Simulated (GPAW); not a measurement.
## MgO (Periclase): what the settings do to the optical spectrum

How far do the settings move the optical read-outs of MgO (Periclase)? The cell comes from an older database entry, whose edges can differ from later determinations, mostly by under a per cent.

Calculated with GPAW 26.7.0; DFT, LDA, plane-wave PAW (GPAW data sets), scalar-relativistic, RPA, optical limit.

The database entry behind the starting cell differs from later determinations by our own check (about 0.1 % long), so it need not match the best structure at ambient conditions.

**1. The starting structure**

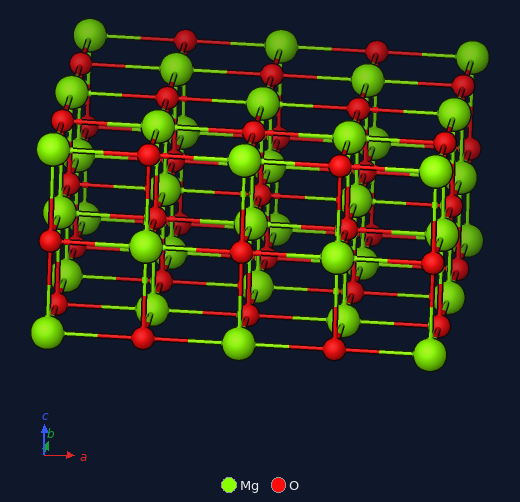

The starting structure, seen slightly off an axis (magnesium green, oxygen red). 2×2×1 cells are drawn. This picture shows the conventional cell, with its axes. Some periodic images of atoms are drawn too.

As a file:

```
Mg O
1.0
     0.00000    2.10850    2.10850
     2.10850    0.00000    2.10850
     2.10850    2.10850    0.00000
Mg O
1 1
Direct
  0.00000 0.00000 0.00000
  0.50000 0.50000 0.50000
```

**2. Bands for the response**

At the fixed density, many empty bands are solved on the mesh of the response, since the spectrum sums over them.

This step: DFT, LDA, plane-wave PAW (GPAW data sets), scalar-relativistic, bands at fixed density (GPAW 26.7.0).

The input, nscf.py:

```python
from ase.dft.bandgap import bandgap
from gpaw import GPAW, FermiDirac

calc = GPAW('gs.gpw').fixed_density(kpts={'size': (14, 14, 14), 'gamma': True}, nbands=31, convergence={'bands': 25},
                                    occupations=FermiDirac(0.001), txt='nscf.txt')
print('gap (eV)', bandgap(calc, output=None)[0])
print('direct gap (eV)', bandgap(calc, direct=True, output=None)[0])
print('top band over the Fermi level (eV)', min(calc.get_eigenvalues(kpt=k)[24] for k in range(len(calc.get_ibz_k_points()))) - calc.get_fermi_level())
calc.write('full.gpw', mode='all')
```

Run with:

```sh
OMP_NUM_THREADS=1 python nscf.py
```

Numbers of over 12 decimals in the logs are rounded to 6 here.

What it wrote:

```text
Diagonalizing LCAO Hamiltonian
Converting LCAO to pw mode
convergence criteria:
- Maximum integral of absolute [eigenst]ate change: 4e-08 eV^2 / valence electron
maximum number of iterations: 150

SCF iterations
|iter     |      energy | eigst |  dens |
|iter:   1||             | +3.16 |       |
|iter:   2||             | +1.36 |       |
|iter:   3||             | -0.86 |       |
|iter:   4||             | -2.62 |       |
|iter:   5||             | -4.47 |       |
|iter:   6||             | -6.03 |       |
|iter:   7||             | -7.30 |       |
|iter:   8||             | -8.13c|       |
SCF steps: 8
  __  _  _
 | _ |_)|_||  |
 |__||  | ||/\| - 26.7.0

Versions:
  Python: 3.12.14
  ASE:    3.29.0
  Numpy:  2.5.5
  Scipy:  1.18.1
  Libxc:  7.0.0

Input parameters:
  mode=PW(ecut=500.0),
  convergence={'bands': 25},
  gpts=array([16, 16, 16]),
  kpts=MonkhorstPack(size=(14, 14, 14), gamma=True),
  maxiter=150,
  nbands=31,
  occupations=Occupations(name='fermi-dirac', width=0.001, fixmagmom=False),
  parallel={},
  xc=XC(name='LDA')

--- standard output ---
gap (eV) 4.652817
direct gap (eV) 4.652817
top band over the Fermi level (eV) 42.402817
```

Wall time 21 s (1 thread of Arm Neoverse V2, shared host); peak memory 0.16 GiB.

Read-outs, printed or worked out from the files:

```
gap on the k-mesh      : 4.653 eV
direct gap on the mesh : 4.653 eV
```

**3. Dielectric function, RPA**

Transitions between filled and empty bands, summed over the zone, give the optical response, so mesh, band count and broadening shape it.

The induced potential is part of this response.

This step: DFT, LDA, plane-wave PAW (GPAW data sets), scalar-relativistic, RPA, optical limit (GPAW 26.7.0).

The input, df.py:

```python
from gpaw.response.df import DielectricFunction

df = DielectricFunction('full.gpw', frequencies={'type': 'nonlinear', 'domega0': 0.03, 'omega2': 8},
                        ecut=50,
                        eta=0.15,
                        nbands=25,
                        txt='df.txt')
for direction in ['x']:
    df.get_dielectric_function(xc='RPA', direction=direction, filename=f'df_{direction}.csv')
```

Run with:

```sh
OMP_NUM_THREADS=1 python df.py
```

What it wrote:

```text
Using integrator: PointIntegrator
NonLinearFrequencyDescriptor(from 0.000 to 125.621 eV, 559 points)
Nonperiodic BCs:  [False False False]
Using integrator: PointIntegrator
NonLinearFrequencyDescriptor(from 0.000 to 125.621 eV, 559 points)
Nonperiodic BCs:  [False False False]

Calculating chi0 body with:
    Ground state adapter containing:
    Number of spins: 1
    Number of kpoints: 2744
    Number of irreducible kpoints: 104
    Number of completely occupied states: 8
    Number of partially occupied states: 8

    Linear response parametrization:
    q_c: [0.0, 0.0, 0.0]
[...]
Calculating chi0 optical extensions with:
    Ground state adapter containing:
    Number of spins: 1
    Number of kpoints: 2744
    Number of irreducible kpoints: 104
    Number of completely occupied states: 8
    Number of partially occupied states: 8

    Linear response parametrization:
    Number of frequency points: 559
    Planewave cutoff: 50.0
    Number of bands: 25
    Number of planewaves: 15
    Broadening (eta): 0.15
Integrating chi0 head and wings.

Symmetries of q_c:
    Direct symmetries (Uq -> q): 48
    Indirect symmetries (TUq -> q): 0
In total 48 allowed symmetries.

104 groups of equivalent kpoints. 96.209913% reduction.

Integral kind: spectral function wings
```

The job ended after 4.5 s (1 thread; peak memory 0.2 GiB).

Numbers from this step:

* electronic dielectric constant ε∞, mean over x, y and z (by symmetry where fewer were run): 3.121
* main peak of Im epsilon, first axis: 10.89 eV

The Im ε, E ∥ x has structure finer than the step of the table below, so its rows give means over 1 eV, whole bins alone (the curve runs from 0 to 14.0 eV). Peaks (eV: height): 5.9: 1.36, 8.8: 3.62, 10.0: 3.30, 10.9: 4.91.

Values under the direct gap are tails of Lorentzian lines. Table of Im ε, E ∥ x by photon energy; means over each step:

```csv
photon energy (eV),"Im ε, E ∥ x"
1,0.00683
2,0.0153
3,0.0294
4,0.0752
5,0.542
6,1.01
7,1.43
8,2.34
9,3.17
10,2.91
11,4.06
12,2.64
13,1.97
```

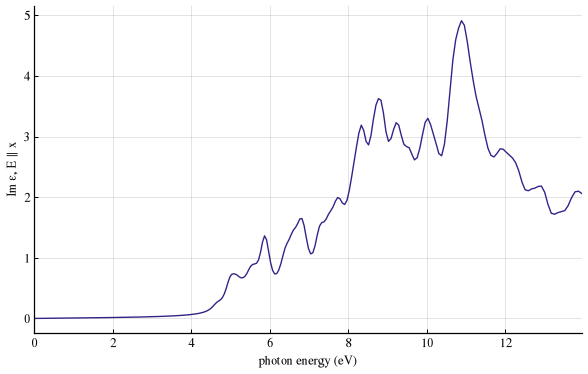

Im ε, E ∥ x, plotted against photon energy.

**4. Scissors of 0.4 eV**

A scissors shift moves all empty bands up rigidly, as a cheap stand-in for the quasiparticle correction.

Edit df.py of step 3 so:

```diff
@@ -6,2 +6,3 @@
                         nbands=25,
+                        eshift=0.4,
                         txt='df.txt')
```

Run with:

```sh
OMP_NUM_THREADS=1 python df.py
```

What it wrote:

```text
Using integrator: PointIntegrator
NonLinearFrequencyDescriptor(from 0.000 to 125.621 eV, 559 points)
Nonperiodic BCs:  [False False False]
Using integrator: PointIntegrator
NonLinearFrequencyDescriptor(from 0.000 to 125.621 eV, 559 points)
Nonperiodic BCs:  [False False False]

Calculating chi0 body with:
    Ground state adapter containing:
    Number of spins: 1
    Number of kpoints: 2744
    Number of irreducible kpoints: 104
    Number of completely occupied states: 8
    Number of partially occupied states: 8

    Linear response parametrization:
    q_c: [0.0, 0.0, 0.0]
[...]
Calculating chi0 optical extensions with:
    Ground state adapter containing:
    Number of spins: 1
    Number of kpoints: 2744
    Number of irreducible kpoints: 104
    Number of completely occupied states: 8
    Number of partially occupied states: 8

    Linear response parametrization:
    Number of frequency points: 559
    Planewave cutoff: 50.0
    Number of bands: 25
    Number of planewaves: 15
    Broadening (eta): 0.15
Integrating chi0 head and wings.

Symmetries of q_c:
    Direct symmetries (Uq -> q): 48
    Indirect symmetries (TUq -> q): 0
In total 48 allowed symmetries.

104 groups of equivalent kpoints. 96.209913% reduction.

Integral kind: spectral function wings
```

Run time: 4.4 s. Hardware: 1 thread; peak memory 0.2 GiB.

Read-outs, printed or worked out from the files:

* electronic dielectric constant ε∞, mean over x, y and z (by symmetry where fewer were run): 3.046
* main peak of Im epsilon, first axis: 11.30 eV

The Im ε has structure finer than the step of the table below, so its rows give means over 1 eV, whole bins alone (the curve runs from 0 to 14.0 eV). Peaks (eV: height): base run 5.9: 1.36, 8.8: 3.62, 10.0: 3.30, 10.9: 4.91; scissors of 0.4 eV 6.3: 1.36, 7.2: 1.65, 9.2: 3.63, 11.3: 4.90.

The runs together. Im ε against photon energy; means over each step:

```csv
photon energy (eV),base run,scissors of 0.4 eV
1,0.00683,0.00587
2,0.0153,0.0130
3,0.0294,0.0237
4,0.0752,0.0474
5,0.542,0.298
6,1.01,0.907
7,1.43,1.23
8,2.34,1.77
9,3.17,3.11
10,2.91,2.96
11,4.06,3.80
12,2.64,3.08
13,1.97,2.25
```

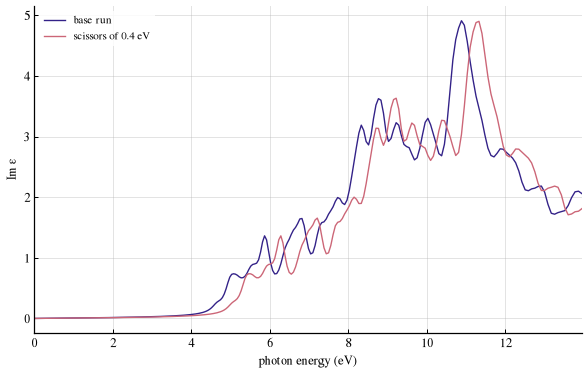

Im ε, plotted against photon energy.

ε∞ goes from 3.12 to 3.05 and the main peak goes from 10.9 to 11.3 eV, at about the same cost with the bands' step included (this step alone took 4.4 s, against 4.5 s).

**5. Scissors of 0.8 eV**

The gap is opened by hand; the transitions move up and the static response falls.

Edit df.py of step 4 so:

```diff
@@ -6,3 +6,3 @@
                         nbands=25,
-                        eshift=0.4,
+                        eshift=0.8,
                         txt='df.txt')
```

Run with:

```sh
OMP_NUM_THREADS=1 python df.py
```

What it wrote:

```text
Using integrator: PointIntegrator
NonLinearFrequencyDescriptor(from 0.000 to 125.621 eV, 559 points)
Nonperiodic BCs:  [False False False]
Using integrator: PointIntegrator
NonLinearFrequencyDescriptor(from 0.000 to 125.621 eV, 559 points)
Nonperiodic BCs:  [False False False]

Calculating chi0 body with:
    Ground state adapter containing:
    Number of spins: 1
    Number of kpoints: 2744
    Number of irreducible kpoints: 104
    Number of completely occupied states: 8
    Number of partially occupied states: 8

    Linear response parametrization:
    q_c: [0.0, 0.0, 0.0]
[...]
Calculating chi0 optical extensions with:
    Ground state adapter containing:
    Number of spins: 1
    Number of kpoints: 2744
    Number of irreducible kpoints: 104
    Number of completely occupied states: 8
    Number of partially occupied states: 8

    Linear response parametrization:
    Number of frequency points: 559
    Planewave cutoff: 50.0
    Number of bands: 25
    Number of planewaves: 15
    Broadening (eta): 0.15
Integrating chi0 head and wings.

Symmetries of q_c:
    Direct symmetries (Uq -> q): 48
    Indirect symmetries (TUq -> q): 0
In total 48 allowed symmetries.

104 groups of equivalent kpoints. 96.209913% reduction.

Integral kind: spectral function wings
```

The job ended after 4.4 s (1 thread; peak memory 0.2 GiB).

This step gave:

| Item | Value |
| --- | --- |
| electronic dielectric constant ε∞, mean over x, y and z (by symmetry where fewer were run) | 2.977 |
| main peak of Im epsilon, first axis | 11.69 eV |

The Im ε has structure finer than the step of the table below, so its rows give means over 1 eV, whole bins alone (the curve runs from 0 to 14.0 eV). Peaks (eV: height): base run 5.9: 1.36, 8.8: 3.62, 10.0: 3.30, 10.9: 4.91; scissors of 0.8 eV 6.7: 1.35, 9.6: 3.63, 10.8: 3.30, 11.7: 4.94.

The runs together. Im ε against photon energy; means over each step:

```csv
photon energy (eV),base run,scissors of 0.8 eV
1,0.00683,0.00511
2,0.0153,0.0111
3,0.0294,0.0196
4,0.0752,0.0355
5,0.542,0.114
6,1.01,0.676
7,1.43,1.12
8,2.34,1.51
9,3.17,2.60
10,2.91,3.09
11,4.06,3.13
12,2.64,3.85
13,1.97,2.51
```

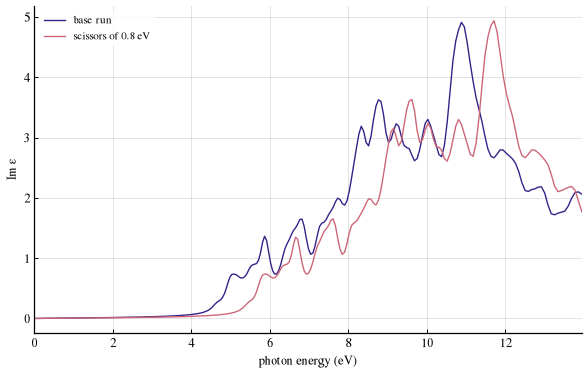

Im ε, plotted against photon energy.

ε∞ goes from 3.12 to 2.98 and the main peak goes from 10.9 to 11.7 eV, at about the same cost with the bands' step included (this step alone took 4.4 s, against 4.5 s).

**6. Scissors of 1.2 eV**

Edit df.py of step 5 so:

```diff
@@ -6,3 +6,3 @@
                         nbands=25,
-                        eshift=0.8,
+                        eshift=1.2,
                         txt='df.txt')
```

Run with:

```sh
OMP_NUM_THREADS=1 python df.py
```

What it wrote:

```text
Using integrator: PointIntegrator
NonLinearFrequencyDescriptor(from 0.000 to 125.621 eV, 559 points)
Nonperiodic BCs:  [False False False]
Using integrator: PointIntegrator
NonLinearFrequencyDescriptor(from 0.000 to 125.621 eV, 559 points)
Nonperiodic BCs:  [False False False]

Calculating chi0 body with:
    Ground state adapter containing:
    Number of spins: 1
    Number of kpoints: 2744
    Number of irreducible kpoints: 104
    Number of completely occupied states: 8
    Number of partially occupied states: 8

    Linear response parametrization:
    q_c: [0.0, 0.0, 0.0]
[...]
Calculating chi0 optical extensions with:
    Ground state adapter containing:
    Number of spins: 1
    Number of kpoints: 2744
    Number of irreducible kpoints: 104
    Number of completely occupied states: 8
    Number of partially occupied states: 8

    Linear response parametrization:
    Number of frequency points: 559
    Planewave cutoff: 50.0
    Number of bands: 25
    Number of planewaves: 15
    Broadening (eta): 0.15
Integrating chi0 head and wings.

Symmetries of q_c:
    Direct symmetries (Uq -> q): 48
    Indirect symmetries (TUq -> q): 0
In total 48 allowed symmetries.

104 groups of equivalent kpoints. 96.209913% reduction.

Integral kind: spectral function wings
```

Elapsed: 4.4 s, on 1 thread; peak memory 0.2 GiB.

This step gave:

| Quantity | Value |
| --- | --- |
| electronic dielectric constant ε∞, mean over x, y and z (by symmetry where fewer were run) | 2.913 |
| main peak of Im epsilon, first axis | 12.09 eV |

The Im ε has structure finer than the step of the table below, so its rows give means over 0.5 eV, whole bins alone (the curve runs from 0 to 14.0 eV). Peaks (eV: height): base run 5.87: 1.36, 8.77: 3.62, 10.03: 3.30, 10.88: 4.91; scissors of 1.2 eV 7.10: 1.34, 9.96: 3.61, 12.10: 4.94.

The runs together. Im ε against photon energy; means over each step:

```csv
photon energy (eV),base run,scissors of 1.2 eV
0.5,0.00330,0.00219
1.0,0.00678,0.00446
1.5,0.0106,0.00689
2.0,0.0152,0.00960
2.5,0.0209,0.0127
3.0,0.0288,0.0165
3.5,0.0413,0.0213
4.0,0.0668,0.0279
4.5,0.183,0.0377
5.0,0.599,0.0557
5.5,0.822,0.113
6.0,1.01,0.419
6.5,1.29,0.736
7.0,1.33,1.07
7.5,1.73,1.00
8.0,2.22,1.44
8.5,3.13,1.47
9.0,3.22,1.94
9.5,2.85,2.85
10.0,3.04,3.31
10.5,3.39,3.02
11.0,4.48,2.89
11.5,3.04,2.98
12.0,2.72,4.50
12.5,2.24,3.58
13.0,2.00,2.74
13.5,1.83,2.46
```

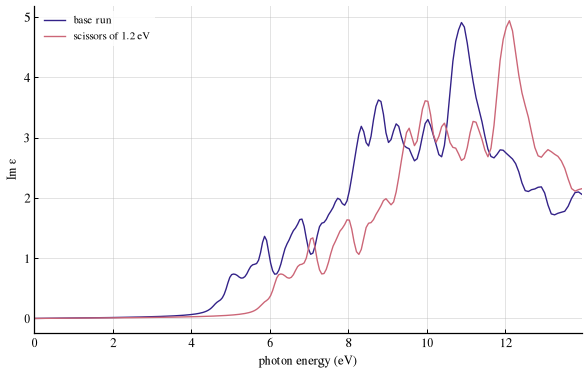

Im ε against photon energy.

ε∞ goes from 3.12 to 2.91 and the main peak goes from 10.9 to 12.1 eV, at about the same cost with the bands' step included (this step alone took 4.4 s, against 4.5 s).

**7. Scissors of 1.6 eV**

Edit df.py of step 6 so:

```diff
@@ -6,3 +6,3 @@
                         nbands=25,
-                        eshift=1.2,
+                        eshift=1.6,
                         txt='df.txt')
```

Run with:

```sh
OMP_NUM_THREADS=1 python df.py
```

What it wrote:

```text
Using integrator: PointIntegrator
NonLinearFrequencyDescriptor(from 0.000 to 125.621 eV, 559 points)
Nonperiodic BCs:  [False False False]
Using integrator: PointIntegrator
NonLinearFrequencyDescriptor(from 0.000 to 125.621 eV, 559 points)
Nonperiodic BCs:  [False False False]

Calculating chi0 body with:
    Ground state adapter containing:
    Number of spins: 1
    Number of kpoints: 2744
    Number of irreducible kpoints: 104
    Number of completely occupied states: 8
    Number of partially occupied states: 8

    Linear response parametrization:
    q_c: [0.0, 0.0, 0.0]
[...]
Calculating chi0 optical extensions with:
    Ground state adapter containing:
    Number of spins: 1
    Number of kpoints: 2744
    Number of irreducible kpoints: 104
    Number of completely occupied states: 8
    Number of partially occupied states: 8

    Linear response parametrization:
    Number of frequency points: 559
    Planewave cutoff: 50.0
    Number of bands: 25
    Number of planewaves: 15
    Broadening (eta): 0.15
Integrating chi0 head and wings.

Symmetries of q_c:
    Direct symmetries (Uq -> q): 48
    Indirect symmetries (TUq -> q): 0
In total 48 allowed symmetries.

104 groups of equivalent kpoints. 96.209913% reduction.

Integral kind: spectral function wings
```

Run time: 4.4 s. Hardware: 1 thread; peak memory 0.2 GiB.

Numbers from this step:

```
electronic dielectric constant ε∞, mean over x, y and z (by symmetry where fewer were run) : 2.854
main peak of Im epsilon, first axis                                                        : 12.49 eV
```

The Im ε has structure finer than the step of the table below, so its rows give means over 1 eV, whole bins alone (the curve runs from 0 to 14.0 eV). Peaks (eV: height): base run 5.9: 1.36, 8.8: 3.62, 10.0: 3.30, 10.9: 4.91; scissors of 1.6 eV 7.5: 1.34, 10.4: 3.63, 12.5: 4.94.

The runs together. The Im ε by photon energy; means over each step:

```csv
photon energy (eV),base run,scissors of 1.6 eV
1,0.00683,0.00396
2,0.0153,0.00846
3,0.0294,0.0143
4,0.0752,0.0234
5,0.542,0.0421
6,1.01,0.178
7,1.43,0.838
8,2.34,1.20
9,3.17,1.59
10,2.91,2.92
11,4.06,2.94
12,2.64,3.51
13,1.97,3.46
```

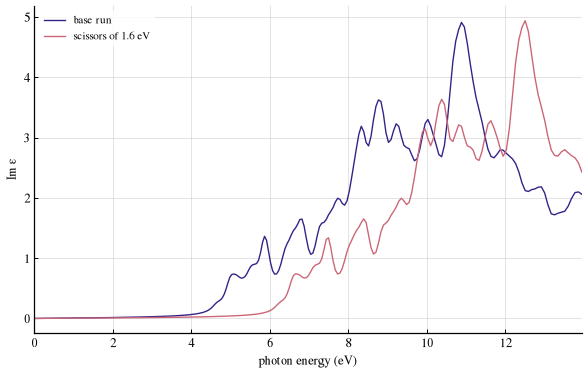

Im ε against photon energy.

ε∞ goes from 3.12 to 2.85 and the main peak goes from 10.9 to 12.5 eV, at about the same cost with the bands' step included (this step alone took 4.4 s, against 4.5 s).

**8. Scissors of 2 eV**

Edit df.py of step 7 so:

```diff
@@ -6,3 +6,3 @@
                         nbands=25,
-                        eshift=1.6,
+                        eshift=2.0,
                         txt='df.txt')
```

Run with:

```sh
OMP_NUM_THREADS=1 python df.py
```

What it wrote:

```text
Using integrator: PointIntegrator
NonLinearFrequencyDescriptor(from 0.000 to 125.621 eV, 559 points)
Nonperiodic BCs:  [False False False]
Using integrator: PointIntegrator
NonLinearFrequencyDescriptor(from 0.000 to 125.621 eV, 559 points)
Nonperiodic BCs:  [False False False]

Calculating chi0 body with:
    Ground state adapter containing:
    Number of spins: 1
    Number of kpoints: 2744
    Number of irreducible kpoints: 104
    Number of completely occupied states: 8
    Number of partially occupied states: 8

    Linear response parametrization:
    q_c: [0.0, 0.0, 0.0]
[...]
Calculating chi0 optical extensions with:
    Ground state adapter containing:
    Number of spins: 1
    Number of kpoints: 2744
    Number of irreducible kpoints: 104
    Number of completely occupied states: 8
    Number of partially occupied states: 8

    Linear response parametrization:
    Number of frequency points: 559
    Planewave cutoff: 50.0
    Number of bands: 25
    Number of planewaves: 15
    Broadening (eta): 0.15
Integrating chi0 head and wings.

Symmetries of q_c:
    Direct symmetries (Uq -> q): 48
    Indirect symmetries (TUq -> q): 0
In total 48 allowed symmetries.

104 groups of equivalent kpoints. 96.209913% reduction.

Integral kind: spectral function wings
```

It took 4.7 s on 1 thread; peak memory 0.2 GiB.

Read-outs, printed or worked out from the files:

```
electronic dielectric constant ε∞, mean over x, y and z (by symmetry where fewer were run) : 2.799
main peak of Im epsilon, first axis                                                        : 12.90 eV
```

The Im ε has structure finer than the step of the table below, so its rows give means over 1 eV, whole bins alone (the curve runs from 0 to 14.0 eV). Peaks (eV: height): base run 5.9: 1.36, 8.8: 3.62, 10.0: 3.30, 10.9: 4.91; scissors of 2 eV 7.8: 1.32, 10.8: 3.64, 12.0: 3.29, 12.9: 4.91.

The runs together. The Im ε by photon energy; means over each step:

```csv
photon energy (eV),base run,scissors of 2 eV
1,0.00683,0.00352
2,0.0153,0.00747
3,0.0294,0.0125
4,0.0752,0.0197
5,0.542,0.0329
6,1.01,0.0780
7,1.43,0.543
8,2.34,1.01
9,3.17,1.43
10,2.91,2.34
11,4.06,3.17
12,2.64,2.91
13,1.97,4.07
```

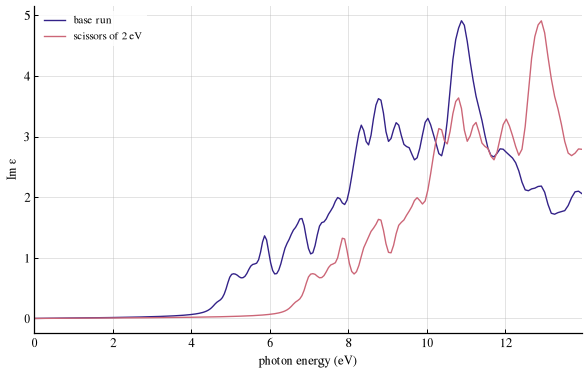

Im ε against photon energy.

ε∞ goes from 3.12 to 2.80 and the main peak goes from 10.9 to 12.9 eV, at about the same cost with the bands' step included (this step alone took 4.7 s, against 4.5 s).

**9. Runs side by side**

Times include the step that made the bands; memory is that of the last step alone.

Times are for 1 thread of Arm Neoverse V2, shared host. The series side by side:

```csv
no.,run,"electronic dielectric constant ε∞, mean over x, y and z (by symmetry where fewer were run)","main peak of Im epsilon, first axis (eV)",time,memory (GiB)
1,"dielectric function, RPA",3.121,10.89,25 s,0.2
2,scissors of 0.4 eV,3.046,11.30,25 s,0.2
3,scissors of 0.8 eV,2.977,11.69,25 s,0.2
4,scissors of 1.2 eV,2.913,12.09,25 s,0.2
5,scissors of 1.6 eV,2.854,12.49,25 s,0.2
6,scissors of 2 eV,2.799,12.90,25 s,0.2
```

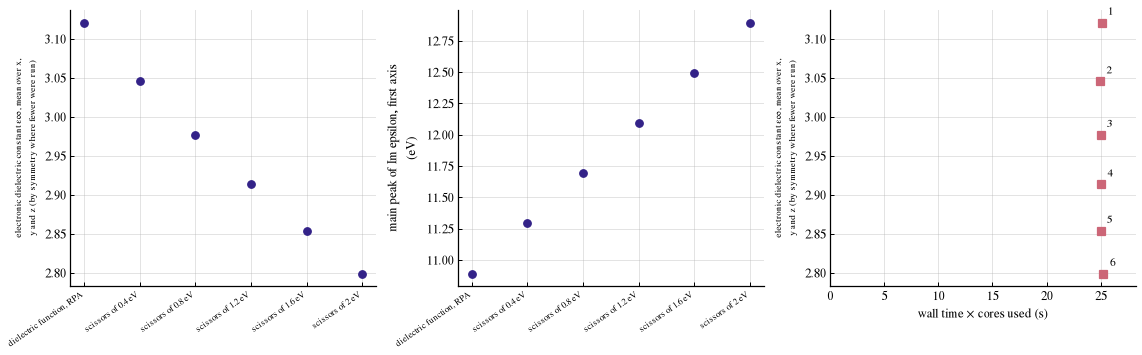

The series as plots; the last panel sets the first result against cost, with the runs numbered as in the table.

**10. Results**

| Property | Result |
| --- | --- |
| electronic dielectric constant ε∞, mean over x, y and z (by symmetry where fewer were run) (RPA) | 3.12 |
| main peak of Im epsilon, first axis | 10.9 eV |

What this shows: ε∞ moves most in “scissors of 2 eV” (-10 %), “scissors of 1.6 eV” (-9 %) and “scissors of 1.2 eV” (-7 %). On the mesh the gap is 4.65 eV and the least direct gap 4.65 eV. Across the runs of step 9 the electronic dielectric constant ε∞, mean over x, y and z (by symmetry where fewer were run) runs from 2.80 (scissors of 2 eV) to 3.12 (dielectric function, RPA). Excitons and phonon-assisted transitions are missing; LDA gaps are as a rule too small, which pulls the onset down and ε∞ up. The sum runs over mesh points, so small or evenly spaced maxima can still be ripples of the mesh. In this version of GPAW the matrix elements of the optical limit are incomplete, which can lower ε − 1 by up to a tenth where first-row anions or d states rule, and shift it by more in d metals.

[Machine, clock and banner lines and Python warnings are left out of the logs.]

[Logs are printed without paths, hosts, clocks, repeated set-up lines and the standing remarks that a program may print on its own settings, such as how far it seeks lower states.]

[Hosts, paths, dates, database ids (printed as entryN), source tags and the programs' standing remarks are cut or masked in the printed files.]
